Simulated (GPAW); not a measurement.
# Band structure of CdTe

CdTe in the hexagonal space group P6₃mc, with a = 4.633 Å and c = 7.602 Å. These bands were calculated in GPAW with the LDA functional (a plane-wave cutoff of 450 eV). Dots are the computed points. Zero is the top of the valence band.

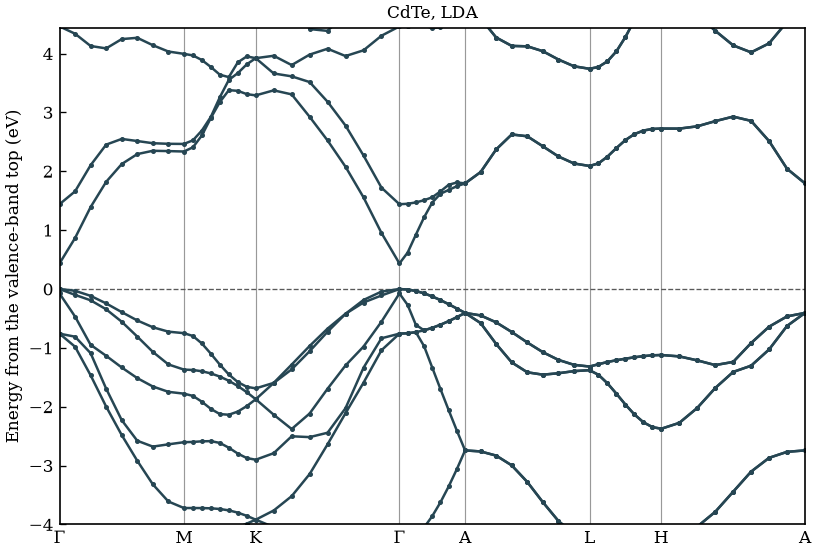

Both band edges lie at Γ on this path. The gap is 0.43 eV and direct on this path, to within 0.01 eV. No spin–orbit coupling is included, which for Te changes the bands noticeably.

Wall times in the study that this comes from, which may hold more runs than are used here (GPAW, LDA, CdTe, 4 atoms, cutoff 450 eV), all on 4 MPI ranks of Intel Xeon Platinum 8488C (Sapphire Rapids), shared host:

| run | k-mesh | wall time |
| --- | --- | --- |
| SCF | 6×6×4 | 9.2 s |
| bands | – | 19 s |

Each time is that of one step. Some steps read the files of earlier runs, which need not all be listed here.
